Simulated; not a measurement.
# TiO2: what the fields show

Input

```
crystal:
  lattice:
    - [-4.3507577183, 4.3507577183, 1.8875555959]
    - [4.3507577183, -4.3507577183, 1.8875555959]
    - [4.3507577183, 4.3507577183, -1.8875555959]
  atoms:
    - { symbol: Ti, position: [0.292281705, 0.997144755, 0.28942646] }
    - { symbol: Ti, position: [0.002855245, 0.292281705, 0.29513695] }
    - { symbol: Ti, position: [0.997144755, 0.707718295, 0.70486305] }
    - { symbol: Ti, position: [0.707718295, 0.002855245, 0.71057354] }
    - { symbol: O, position: [0.498863825, 0.849215285, 0.34807911] }
    - { symbol: O, position: [0.16166202, 0.1596026, 0.32126462] }
    - { symbol: O, position: [0.150784715, 0.498863825, 0.64964854] }
    - { symbol: O, position: [0.1596026, 0.83833798, 0.99794058] }
    - { symbol: O, position: [0.8403974, 0.16166202, 0.00205942] }
    - { symbol: O, position: [0.849215285, 0.501136175, 0.35035146] }
    - { symbol: O, position: [0.83833798, 0.8403974, 0.67873538] }
    - { symbol: O, position: [0.501136175, 0.150784715, 0.65192089] }
hamiltonian:
  xc: pbe
  pseudopotentials: { kind: paw }
kpoints:
  mp_grid: { grid: [4, 4, 4] }
scf:
  occupations: { method: fermi_dirac, width: 0.05 }
output:
  forces: true
  stress: true
  eigenvalues: true
  write_density: true
  write_potential: true
  elf: true
  volumetric_format: npy
```

Launched as:

```sh
dft run input.yaml --threads 4 --pin off --max-ram 11264MiB --backend cpu --events-out ev --progress --plain --runs-dir out
```

Below, planes, directions and counts refer to the conventional cell (a = 8.70 Å, b = 8.70 Å, c = 3.78 Å, α = 90.00°, β = 90.00°, γ = 90.00°).

Space group I4/m; a structure from a database of computed crystals, not necessarily the ambient phase; computed pressure about 3 GPa in this cell.

The calculation used an electronic-structure code, Kohn-Sham DFT of a periodic cell, PBE, built-in PAW.

Core electrons are frozen (PAW), and the valence fields are smoothed inside the atomic spheres.

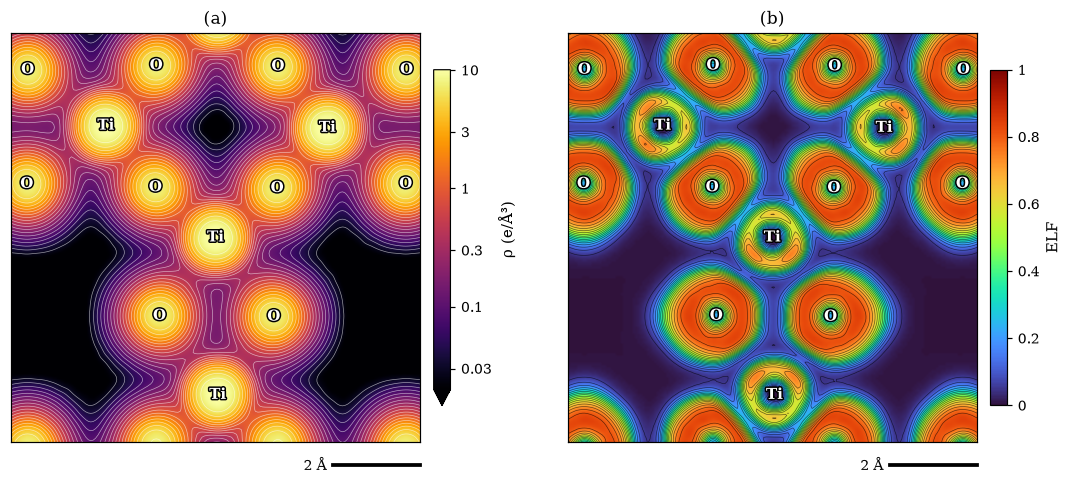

Figure 1. (a) valence pseudo-density; (b) ELF on the (001) plane of the conventional cell.

### Read the bonding off the picture.

- Atoms in the plane: Ti and O.
- Ti–O (1.81 Å): ρ is about 1 e/Å³ halfway; the ELF peaks at about 0.80 in the valence shell of O, 0.5 Å from its nucleus, and is about 0.25 at the midpoint; no localised pair shows between them.
- Between the atoms the lowest density in this plane is 0.002 e/Å³.
- The features right at Ti lie inside the PAW spheres, where the map follows smoothed inner orbitals and isn't to be read closely.

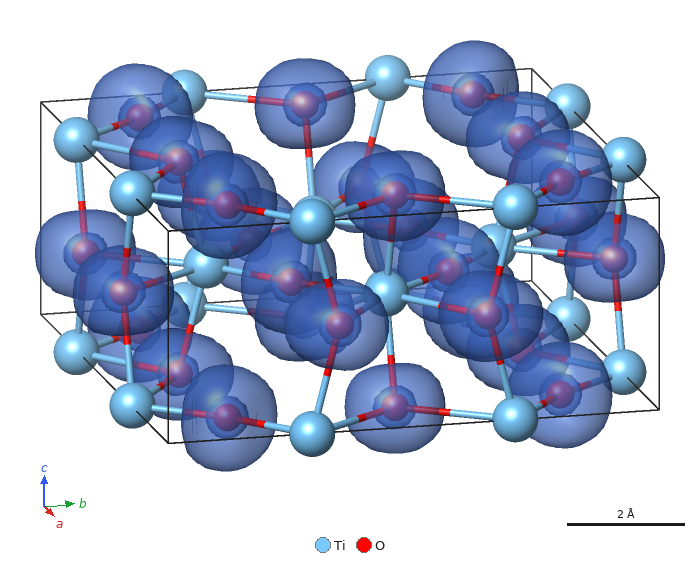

Figure 2. Isosurface of the electron localisation function at 0.7 (blue), seen slightly off an axis. Core shells and regions of very low density are left out. Sticks mark near contacts.

### Describe the localisation domains.

The ELF exceeds this value in 16 regions wrapped around O (the valence shell of each), counted in one cell of 24 atoms. Regions shared between cells count once.


Ti–O (1.80 Å): the ELF peaks at about 0.80 in the valence shell of O, 0.5 Å from its nucleus, and is about 0.25 at the midpoint; no shared electron pair shows on this line. Ti–O (1.95 Å): the ELF peaks at about 0.80 in the valence shell of O, 0.6 Å from its nucleus, and is about 0.20 at the midpoint; no localised pair shows between them.

### Does the calculation make it a metal, or give it a gap?

It is gapped, with a Kohn–Sham gap of 1.6 eV on the k-point mesh, an upper bound to the gap of this method.

Time and hardware: the PBE single point behind this (12 atoms in its input) took 2.9 s on 4 threads of Arm Neoverse V1, with a peak memory of 0.58 GiB. The host was shared, so the time is rough. The program was a development build.
